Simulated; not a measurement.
# Single-point calculation of BiSe2

System: BiSe2 (C2/m, 12 atoms in the cell).
Method: DFT PBEsol, scalar-relativistic, plane waves, PAW, no spin polarisation.

The structure derives from a Materials Project entry. Figures and captions count atoms from 1; the log counts them from 0 in places.

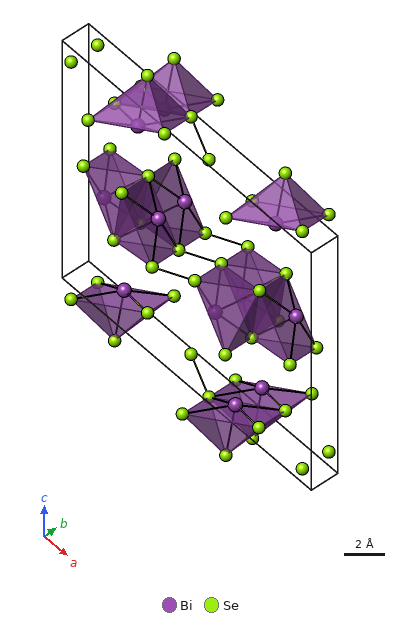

The structure as given in the input (polyhedral view of the cell 2 times as large as that of the calculation, set on its symmetry axes, seen slightly off an axis; polyhedra are completed across the faces of the cell). An atom can appear more than once, as a periodic image.

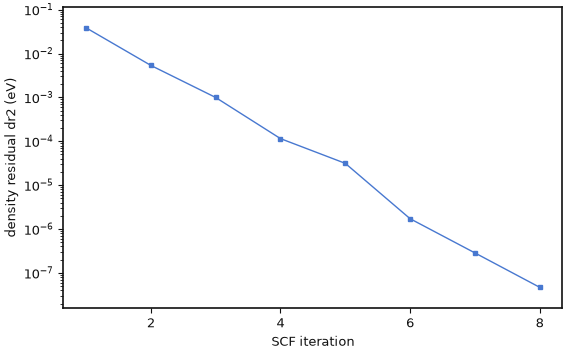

Convergence of the self-consistent field: density residual dr2 against the SCF iteration. The residual falls at every step.

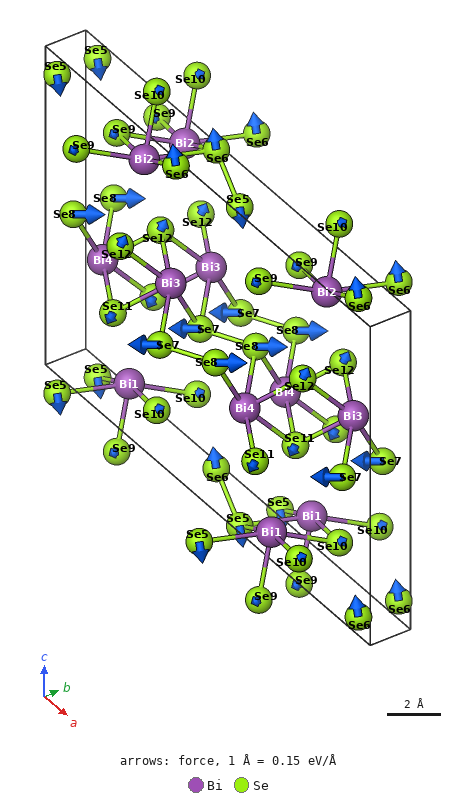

Forces on the atoms as blue arrows (ball-and-stick view of the cell 2 times as large as that of the calculation, set on its symmetry axes, seen slightly off an axis; bonded neighbours outside the cell are drawn too; atoms are numbered from 1 in the order of the input). The largest act on Se7, Se8 (0.20 eV/Å); Se5, Se6 (0.13 eV/Å); Se11, Se12 (0.08 eV/Å). The geometry is not a stationary point of this energy.

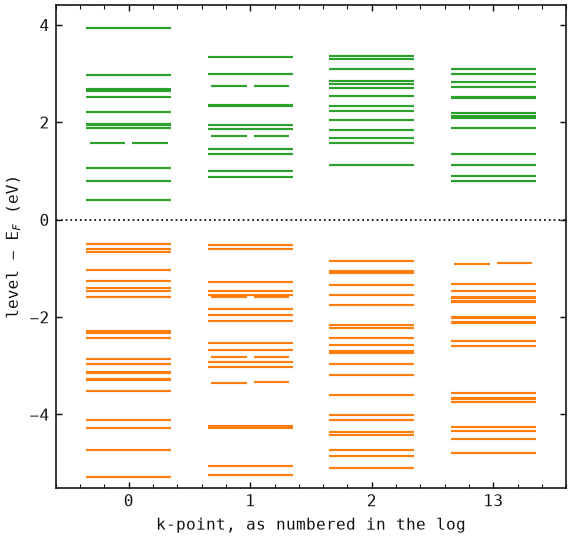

Kohn–Sham levels near the Fermi level (dotted) at the few k-points that the log prints; levels within 0.02 eV of each other stand side by side. Among these points the highest filled and lowest empty levels are 0.91 eV apart; the gap on the full mesh, 0.82 eV, has an edge at a point that isn't printed.

The input and output of the run follow.

**Input**
```yaml
crystal:
  lattice:
    - [8.3974164807, -2.09624525, 0.0]
    - [8.3974164807, 2.09624525, 0.0]
    - [-7.458687384, 0.0, 9.8863387349]
  atoms:
    - { symbol: Bi, position: [0.69578928, 0.69578928, 0.08787864] }
    - { symbol: Bi, position: [0.30421072, 0.30421072, 0.91212136] }
    - { symbol: Bi, position: [0.3860247, 0.3860247, 0.59511038] }
    - { symbol: Bi, position: [0.6139753, 0.6139753, 0.40488962] }
    - { symbol: Se, position: [0.03598558, 0.03598558, 0.9418263] }
    - { symbol: Se, position: [0.96401442, 0.96401442, 0.0581737] }
    - { symbol: Se, position: [0.9144219, 0.9144219, 0.45231471] }
    - { symbol: Se, position: [0.0855781, 0.0855781, 0.54768529] }
    - { symbol: Se, position: [0.65725614, 0.65725614, 0.84092246] }
    - { symbol: Se, position: [0.34274386, 0.34274386, 0.15907754] }
    - { symbol: Se, position: [0.20777549, 0.20777549, 0.34533598] }
    - { symbol: Se, position: [0.79222451, 0.79222451, 0.65466402] }
basis:
  ecutwfc: 420
kpoints:
  mp_grid: { grid: [4, 4, 2] }
hamiltonian:
  xc: pbesol
scf:
  occupations: { method: gaussian, width: 0.1 }
output:
  forces: true
  stress: true
  eigenvalues: true
```

Launched with:
```bash
dft run input.yaml --threads 2 --pin off --max-ram 5120MiB --backend cpu --events-out ev --progress --plain --runs-dir out
```

**What the program printed**
```
basis.fft_grid_basis auto: the FFT boxes are laid along the combinations [[1, -1, 0], [0, 1, 0], [1, 0, 1]] of the cell's own vectors, 4.192, 8.655 and 10.150 Å long. The dense box has 30×60×72 points. Along the cell's own vectors, as sized, it would have 60×60×90, 2.50 times as many. Of the 4 symmetry operations that the crystal satisfies within crystal.symmetry.tolerance (time reversal apart; of a slab, those that keep its plane) the dense box along the cell's own vectors carries 4, and the one as laid loses 2 of those. basis.fft_grid_basis: typed keeps the cell's own vectors: state it where this run's energies or levels are differenced outside the engine with another run's, or held beside a run that keeps those vectors.
Engine: dft, x86_64-unknown-linux-gnu
Pseudopotentials: kind: paw
Pseudopotential: Bi, paw, valence charge 15, recommended cutoff 420 eV (normal), Bi.paw
Pseudopotential: Se, paw, valence charge 16, recommended cutoff 420 eV (normal), Se.paw
Functional definition: PBEsol
  exchange = pbesol_x
  correlation = pbesol_c
Crystal: 12 atoms, lattice volume = 348.059 Å³
Basis set: ecut = 420 eV, 6767 PW (Γ), FFT grids on a1−a2, a2, a1+a3, exchange–correlation on 60×120×144 points (8 copies of the dense FFT grid, shifted against one another)
Bands: 113, of which v1, the nominal top of the filled ones, is band 94 counted from 1 (93 counted from 0)
Symmetry: 4 space group operations
Space group: C2/m (ITA 12), of the structure as read, at distance tolerance 7.0e-5 Å
k-points: 14 of 32
Non-local potential: Bi, projectors of the file, l = 0: 2, l = 1: 2, l = 2: 2, l = 3: 2
Non-local potential: Se, projectors of the file, l = 0: 2, l = 1: 2, l = 2: 3, l = 3: 1
PAW form: soft (Blöchl's): semilocal exchange-correlation on the pseudo side does not see the compensation charge
PAW frozen core: Bi, regenerated for the run's functional, and the local potential with it (the file was generated under x = pbe(κ = 0.804, μ = 0.2195149727645171), c = pbe(β = 0.06672455060314922))
PAW frozen core: Se, regenerated for the run's functional, and the local potential with it (the file was generated under x = pbe(κ = 0.804, μ = 0.2195149727645171), c = pbe(β = 0.06672455060314922))
PAW one-centre angular grid: Bi, 590 points (default); XC on 64 Gauss nodes
PAW one-centre angular grid: Se, 590 points (default); XC on 64 Gauss nodes
Initial density: superposition of atomic densities (neutral atoms: chi_scale 0, normalization atom), corrected by the library's trained network
Initial wavefunctions: pseudopotential atomic-orbital guess
Functional: x = pbesol(κ = 0.804, μ = 0.12345679012345678), c = pbesol(β = 0.046)
SCF iter   1: F=—  HF=-92364.957117 eV  |F-HF|=—  |Δ(HF+E_count)|=         —  Δρ=2.52e-3  dr2=3.85e-2  ethr=1.77e-3  ⟨swp⟩=7.1  Hψ=6086  notcnv=0  defer=9
preconditioner: auto → Resta (q_TF=auto, 2.462 Å⁻¹)  ε∞=4.1  [insulator: Δε(μ)=0.794 eV  Ē_g=9.389 eV  σ=0.100 eV  W_gap=1.00  n_scr=90 (ndim 8)  ℏωp=16.4 eV  f_vac=0.048  D(μ)=0.00/eV (n_scr^D=0)  ε∞_Penn≈4.1]
SCF iter   2: F=—  HF=-92364.944954 eV  |F-HF|=—  |Δ(HF+E_count)|=   1.22e-2  Δρ=1.24e-3  dr2=5.35e-3  ethr=2.05e-5  ⟨swp⟩=3.0  Hψ=3159  notcnv=0  defer=14
SCF iter   3: F=—  HF=-92364.944678 eV  |F-HF|=—  |Δ(HF+E_count)|=   2.77e-4  Δρ=5.02e-4  dr2=9.95e-4  ethr=2.85e-6  ⟨swp⟩=2.0  Hψ=2170  notcnv=0
automatic band count: iteration 3 solves 109 bands in place of 113: the levels show a gap, and the empty bands left out lie too high to hold charge; the band table lists the bands solved (type scf.n_extra_bands for more)
SCF iter   4: F=—  HF=-92364.944863 eV  |F-HF|=—  |Δ(HF+E_count)|=   1.85e-4  Δρ=1.60e-4  dr2=1.15e-4  ethr=5.29e-7  ⟨swp⟩=2.0  Hψ=1868  notcnv=0
SCF iter   5: F=—  HF=-92364.944903 eV  |F-HF|=—  |Δ(HF+E_count)|=   4.04e-5  Δρ=6.33e-5  dr2=3.14e-5  ethr=6.13e-8  ⟨swp⟩=2.0  Hψ=2453  notcnv=0
SCF iter   6: F=—  HF=-92364.944910 eV  |F-HF|=—  |Δ(HF+E_count)|=   6.84e-6  Δρ=2.05e-5  dr2=1.72e-6  ethr=1.67e-8  ⟨swp⟩=2.0  Hψ=2453  notcnv=0
SCF iter   7: F=—  HF=-92364.944911 eV  |F-HF|=—  |Δ(HF+E_count)|=   1.65e-6  Δρ=6.55e-6  dr2=2.86e-7  ethr=9.14e-10  ⟨swp⟩=2.0  Hψ=2666  notcnv=0
SCF iter   8: F=-92364.944912 eV  HF=-92364.944912 eV  |F-HF|=3.75e-9  |Δ(HF+E_count)|=   8.19e-8  Δρ=2.77e-6  dr2=4.70e-8  ethr=5.32e-11  ⟨swp⟩=8.8  Hψ=6669  notcnv=0
SCF 1 converged in 8 iterations: F = -92364.944912 eV  dr2 = 4.70e-8
  greatest PAW one-centre occupation: 1.000 electrons in one spin orbital (limit 2), on the Se atom at site 7 (counted from 0), in its partial waves of l = 2
SCF converged after 8 iterations
Free energy (F): -92364.944912 eV
Harris-Foulkes:  -92364.944912 eV  (|F-HF|=3.75e-9)
Internal energy: -92364.944912 eV  (E = F + TS)
E sigma→0 (E₀):  -92364.944912 eV
Fermi energy:    8.437529 eV
--- Per-component energies (eV) ---
  E_band       = -3585.496678
  E_kinetic    = 2147.458972
  E_local      = -26543.487187  (includes V_loc(G=0)·N_el)
  E_nonlocal   = -2483.232487
  E_hartree    = 12031.207274
  E_xc         = -1425.559618
  E_vxc        = -1357.714275  (∫ρ·V_xc dr)
  E_paw        = -56982.006734  (= ΣΔE_a)
  E_vpaw       = 589.071742  (= ΣTr[D̂ρ^β])
  E_aug_tail   = -0.006650  (compensation charges beyond the density's cutoff)
  E_ewald      = -19117.745095
  E_core_change = 8.426612  (= ΣΔE_core)
  E_smearing   = -0.000000  (= −TS)
  E_closure    = 0.000000  (closes the sum)
  Σ components = -92364.944912   (vs F -92364.944912, Δ=0.00e0)
--- Forces (eV/Å), atoms counted from 1 ---
  atom   1  Bi     0.00601714     0.00000000     0.03244008
  atom   2  Bi    -0.00601714     0.00000000    -0.03244008
  atom   3  Bi     0.00296497     0.00000000     0.01854488
  atom   4  Bi    -0.00296497     0.00000000    -0.01854488
  atom   5  Se     0.09483338     0.00000000    -0.09027056
  atom   6  Se    -0.09483338     0.00000000     0.09027056
  atom   7  Se    -0.15565155     0.00000000    -0.12905581
  atom   8  Se     0.15565155     0.00000000     0.12905581
  atom   9  Se    -0.02496758     0.00000000    -0.05056444
  atom  10  Se     0.02496758     0.00000000     0.05056444
  atom  11  Se     0.01255416     0.00000000    -0.07666838
  atom  12  Se    -0.01255416     0.00000000     0.07666838
  max |Σ_I F_I| component: 2.78e-17 eV/Å
--- Stress (GPa, compression-positive) ---
       -1.404396       0.000000      -0.047138
        0.000000      -1.342912       0.000000
       -0.047138       0.000000      -1.410770
  P = ⅓ Tr σ = -1.3860 GPa (-13.860 kbar)
--- Band table (eV; the first three rows and the last of 14) ---
  k-point 0: bands = ["-39.7875", "-39.7103", "-39.6966", "-39.6937", "-39.6768", "-39.6758", "-39.6711", "-39.6028", "-39.5892", "-39.5803", "-39.5713", "-39.5563", "-39.5244", "-39.5237", "-39.5222", "-39.5214", "-39.4089", "-39.4077", "-39.4068", "-39.4054", "-39.1715", "-39.1714", "-39.1476", "-39.1474", "-39.1468", "-39.1467", "-39.1399", "-39.1398", "-39.1209", "-39.1208", "-39.1159", "-39.1158", "-39.0826", "-39.0824", "-39.0809", "-39.0808", "-39.0641", "-39.0639", "-39.0625", "-39.0624", "-14.8534", "-14.8458", "-14.8414", "-14.8387", "-14.8364", "-14.8341", "-14.8279", "-14.8219", "-14.8196", "-14.8151", "-14.8147", "-14.8114", "-14.8113", "-14.8080", "-14.8060", "-14.8044", "-14.7976", "-14.7900", "-14.7889", "-14.7806", "-6.5659", "-6.2457", "-5.2892", "-5.1211", "-4.4264", "-4.2319", "-4.0116", "-3.9177", "-1.8032", "-1.5895", "-1.3731", "-0.8525", "3.1532", "3.7029", "4.1548", "4.3275", "4.9191", "5.1382", "5.1601", "5.2915", "5.3181", "5.4654", "5.5848", "6.0042", "6.1035", "6.1606", "6.8587", "6.9677", "7.0255", "7.1771", "7.4132", "7.7740", "7.8262", "7.9365", "8.8439", "9.2366", "9.5080", "10.0105", "10.0157", "10.3239", "10.3728", "10.4037", "10.6405", "10.9555", "11.0744", "11.1237", "11.4035", "12.3681", "13.1634"]
  k-point 1: bands = ["-39.7875", "-39.7103", "-39.6966", "-39.6937", "-39.6768", "-39.6758", "-39.6711", "-39.6028", "-39.5892", "-39.5803", "-39.5713", "-39.5563", "-39.5244", "-39.5237", "-39.5222", "-39.5214", "-39.4089", "-39.4077", "-39.4068", "-39.4054", "-39.1715", "-39.1714", "-39.1476", "-39.1474", "-39.1468", "-39.1467", "-39.1399", "-39.1398", "-39.1209", "-39.1208", "-39.1159", "-39.1158", "-39.0826", "-39.0824", "-39.0809", "-39.0808", "-39.0641", "-39.0639", "-39.0625", "-39.0624", "-14.8534", "-14.8458", "-14.8414", "-14.8387", "-14.8364", "-14.8342", "-14.8278", "-14.8219", "-14.8196", "-14.8151", "-14.8147", "-14.8114", "-14.8113", "-14.8080", "-14.8060", "-14.8044", "-14.7976", "-14.7900", "-14.7889", "-14.7806", "-6.4851", "-6.3473", "-5.2265", "-5.2257", "-4.3408", "-4.1748", "-4.0006", "-3.9783", "-1.7923", "-1.7371", "-1.1078", "-1.0266", "3.1950", "3.3750", "4.1618", "4.1930", "5.0926", "5.0942", "5.4214", "5.5146", "5.6158", "5.6260", "5.7693", "5.8986", "6.3473", "6.4881", "6.6048", "6.8439", "6.8450", "6.8819", "6.9759", "7.1523", "7.8305", "7.9164", "9.3031", "9.4345", "9.7794", "9.8967", "10.1455", "10.1574", "10.2899", "10.3861", "10.7654", "10.7951", "11.1746", "11.1885", "11.4334", "11.7673", "13.1074"]
  k-point 2: bands = ["-39.7875", "-39.7103", "-39.6966", "-39.6937", "-39.6768", "-39.6758", "-39.6711", "-39.6028", "-39.5892", "-39.5803", "-39.5713", "-39.5563", "-39.5244", "-39.5236", "-39.5222", "-39.5214", "-39.4090", "-39.4076", "-39.4068", "-39.4053", "-39.1715", "-39.1714", "-39.1476", "-39.1474", "-39.1468", "-39.1467", "-39.1398", "-39.1398", "-39.1209", "-39.1208", "-39.1159", "-39.1158", "-39.0826", "-39.0824", "-39.0809", "-39.0808", "-39.0641", "-39.0640", "-39.0624", "-39.0624", "-14.8506", "-14.8476", "-14.8390", "-14.8364", "-14.8341", "-14.8324", "-14.8248", "-14.8232", "-14.8222", "-14.8176", "-14.8139", "-14.8139", "-14.8102", "-14.8048", "-14.8042", "-14.8013", "-14.7972", "-14.7947", "-14.7866", "-14.7838", "-6.2673", "-6.0279", "-5.1303", "-5.0643", "-4.2331", "-4.0889", "-3.7282", "-3.5433", "-2.3127", "-2.0157", "-1.5216", "-1.2502", "3.3332", "3.5917", "3.7164", "4.0083", "4.0763", "4.3212", "4.4161", "4.8267", "5.2426", "5.4707", "5.7086", "5.7319", "5.8569", "6.0038", "6.2081", "6.2829", "6.6931", "6.8822", "7.1030", "7.3353", "7.3816", "7.5962", "9.5535", "10.0026", "10.1148", "10.2849", "10.4915", "10.6652", "10.7656", "10.9733", "11.1394", "11.2161", "11.2857", "11.5346", "11.7419", "11.7962", "14.0590"]
  k-point 13: bands = ["-39.7875", "-39.7103", "-39.6966", "-39.6937", "-39.6768", "-39.6758", "-39.6711", "-39.6028", "-39.5892", "-39.5803", "-39.5713", "-39.5563", "-39.5244", "-39.5237", "-39.5222", "-39.5214", "-39.4089", "-39.4077", "-39.4068", "-39.4054", "-39.1715", "-39.1714", "-39.1476", "-39.1474", "-39.1468", "-39.1467", "-39.1399", "-39.1398", "-39.1209", "-39.1208", "-39.1159", "-39.1158", "-39.0826", "-39.0824", "-39.0809", "-39.0808", "-39.0641", "-39.0639", "-39.0625", "-39.0624", "-14.8535", "-14.8458", "-14.8418", "-14.8388", "-14.8362", "-14.8337", "-14.8281", "-14.8220", "-14.8196", "-14.8153", "-14.8144", "-14.8116", "-14.8114", "-14.8082", "-14.8056", "-14.8043", "-14.7976", "-14.7900", "-14.7888", "-14.7806", "-6.3011", "-6.1678", "-5.7274", "-5.7171", "-4.1479", "-4.1380", "-3.3485", "-3.2601", "-2.5265", "-2.4728", "-0.9031", "-0.8705", "3.6515", "3.9277", "4.0913", "4.1750", "4.7027", "4.7554", "4.7757", "4.8807", "5.8433", "5.9370", "6.3161", "6.3459", "6.4126", "6.4459", "6.7565", "6.7766", "6.8192", "6.8403", "6.9676", "7.1185", "7.5250", "7.5404", "9.2278", "9.3330", "9.5632", "9.7760", "10.3259", "10.5241", "10.5701", "10.6231", "10.9440", "10.9659", "11.1600", "11.2722", "11.4230", "11.5337", "13.0030"]
```

**Summary**

| quantity | value |
| --- | --- |
| outcome | converged |
| space group (tolerance 0.01 Å) | C2/m (12) |
| electrons treated | 188 |
| free energy | −92364.9449 eV |
| Fermi energy | 8.438 eV |
| gap on the k-point mesh | 0.82 eV |
| pressure | −1.39 GPa |
| largest force (length of the vector) | 0.202 eV/Å |
| hardware | 2 threads of Intel Xeon @ 2.50GHz (Skylake/Cascade Lake), 192 GiB of memory available, shared host |
| wall time | 25 s (CPU time 48 s) |
| peak memory | 1 GiB |

**Notes**

Spin–orbit coupling is left out, which matters for Bi.
